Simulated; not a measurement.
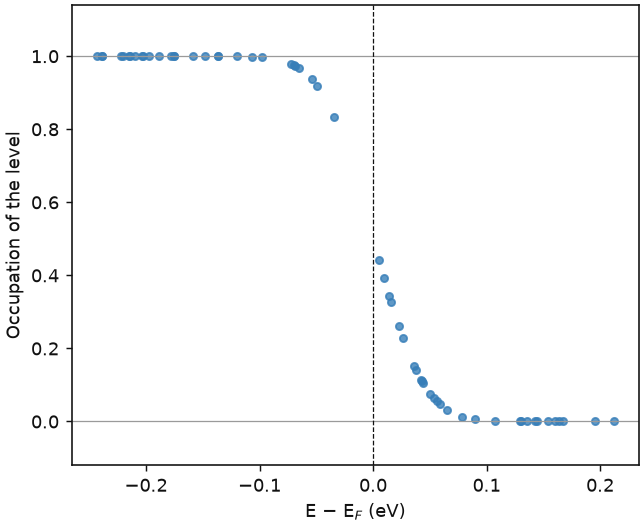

Occupations of the one-electron levels of the k mesh against their energy, from a run on Cu$_{2}$GeSe$_{3}$, space group Imm2, 6 atoms in the cell, with the program.

Which smearing scheme was used (Fermi-Dirac, Gaussian, Methfessel-Paxton or cold), and about what width?

Gaussian smearing with a width of 0.05 eV. The occupations stay between 0 and 1 and die off fast, as an error function; the slope at the Fermi level is 1/(√π × width).

The run behind this (6 atoms in its input) took 8.3 s on 8 threads of AMD EPYC 9R45 (Zen 5), with a peak memory of 1.3 GiB. The host was shared, so the time is rough. The program was a development build.
